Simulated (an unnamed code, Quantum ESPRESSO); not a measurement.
# Equation of state of zinc blende BN

How stiff is zinc blende BN under hydrostatic load? Each row relaxes cell and atoms at a set pressure. The phase is followed to these pressures whether or not it stays the stable one.

Calculated with Quantum ESPRESSO 7.5, PBEsol, GBRV 1.5 ultrasoft potentials, cutoff 680 eV, Fermi–Dirac smearing 0.02 eV, k-mesh 13×13×13, no spin polarisation, no spin-orbit coupling.

Reference cell, relaxed at zero pressure with PBEsol (F-43m): a = 2.5504 Å, b = 2.5504 Å, c = 2.5504 Å, α = 60.00°, β = 60.00°, γ = 60.00°.

```
atom       x       y       z
   N  0.7500  0.7500  0.7500
   B  0.0000  0.0000  0.0000
```

```csv
V (Å³/atom),V/V0,P (GPa),E − E0 (meV/atom)
5.9272,1.0106,−4.000,0.7
5.7904,0.9872,5.046,1.3
5.6548,0.9641,15.040,10.0
5.5926,0.9535,19.992,16.9
5.4752,0.9335,30.051,35.4
```

V0 = 5.8652 Å³ an atom, where the residual pressure P0 is −0.021 GPa. **Question.** Fit the Birch–Murnaghan law and give the pressure and the energy at V = 5.7210 Å³ an atom, a row left out above.

With the Eulerian strain f = ½[(V0/V)^(2/3) − 1] and F = (P − P0)/[3f(1 + 2f)^(5/2)], the third-order law is the line F = B0 + (3/2) B0 (B′ − 4) f.

| f | F (GPa) |
| --- | --- |
| 0.02347 | 380.82 |
| 0.01612 | 382.31 |
| 0.01233 | 383.21 |
| 0.00430 | 384.77 |
| −0.00349 | 386.44 |

A straight line through the 5 rows: the means are 0.01055 for f and 383.51 for F, Σ(Δx)² = 0.0004373 and ΣΔxΔy = −0.09098, so the slope is −0.09098/0.0004373 = −208.06 and the intercept 383.51 − (−208.06)(0.01055) = 385.7.

Hence B0 = 385.7 GPa and B′ = 4 + (−208.1)/(1.5 × 385.7) = 3.64. For the withheld volume f = 0.00837, F = 383.96 GPa and P = 10.03 GPa. The run itself gives 10.02 GPa, so the estimate misses by 0.01 GPa, a rounding's worth.

Integrating the same law gives E − E0 = (9/2) B0 V0 f²[1 + (B′ − 4) f] + P0(V0 − V), with 1 GPa Å³ = 6.2415 meV: 4.4 meV an atom. The run itself gives 4.7 meV, so the estimate misses by 0.3 meV; the fitted rows themselves lie up to 0.8 meV off the law.

The same fit over all rows at other levels or in other programs gives B0 = 385 GPa with PBEsol (unnamed code).

Measured bulk modulus: 395 GPa (arxiv:cond-mat/0702656), against 386 GPa here (−2 %).

The calculation is for a static lattice, while measurements hold thermal and zero-point motion.

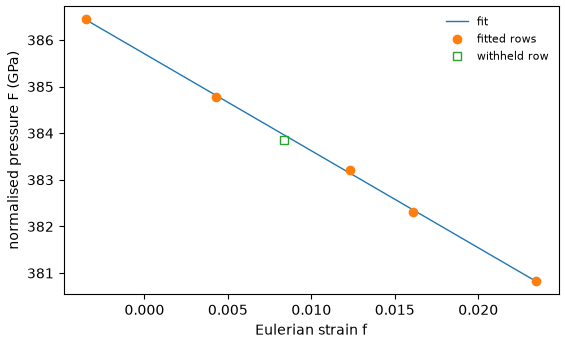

The fitted law, the rows behind it and the withheld row.

Wall times in the study that this comes from, which may hold more runs than are used here (PBEsol, BN, 2 atoms, k-mesh 13×13×13), on shared hosts:

| program | run | cutoff | hardware | runs | wall time |
| --- | --- | --- | --- | --- | --- |
| unnamed code | cell relaxation | 600 eV | 4 threads of Arm Neoverse V2 | 1 | 1.9 s |
| unnamed code | cell relaxation and bands | 600 eV | 4 threads of Arm Neoverse V2 | 7 | 1.5 to 2.7 s each |

[Logs are printed without paths, hosts, clocks, repeated set-up lines and the standing remarks that a program may print on its own settings, such as how far it seeks lower states.]
